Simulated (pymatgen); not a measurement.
# Reading strain from powder lines: EuMg₂Bi₂

EuMg₂Bi₂ (space group P3̄m1, No. 164), a = 4.772 Å and c = 7.837 Å. Kinematic patterns for Cu Kα₁ radiation (1.5406 Å), computed for this cell and for copies with all axes scaled by −1.0 % and +1.0 %.

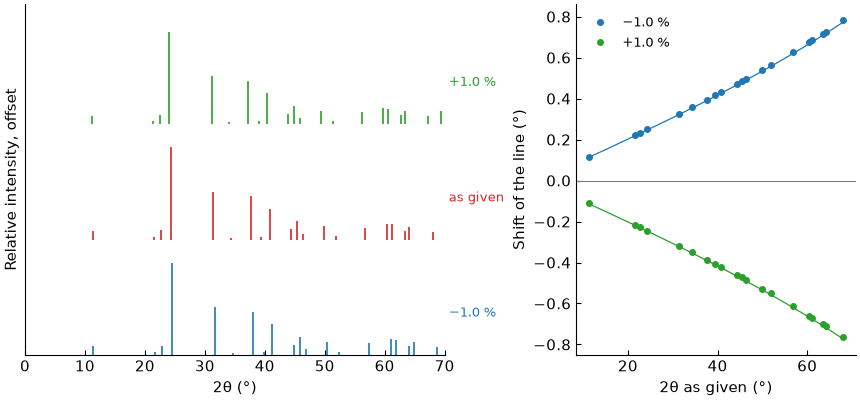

When every axis shrinks by 1.0 %, (001) at 11.28° moves by 0.11° and (300) at 68.00° by 0.78°. Differentiating Bragg's law gives Δ(2θ) = −2 tan θ · Δd/d (the curves on the right), so the same strain shifts lines at high angles most. That's why lattice constants are best taken from them.

Wall times of the underlying runs (pymatgen, X-ray powder pattern, EuMg2Bi2): 3 runs, 1.5 to 1.7 s each, on 1 thread of Arm Neoverse V1, shared host.
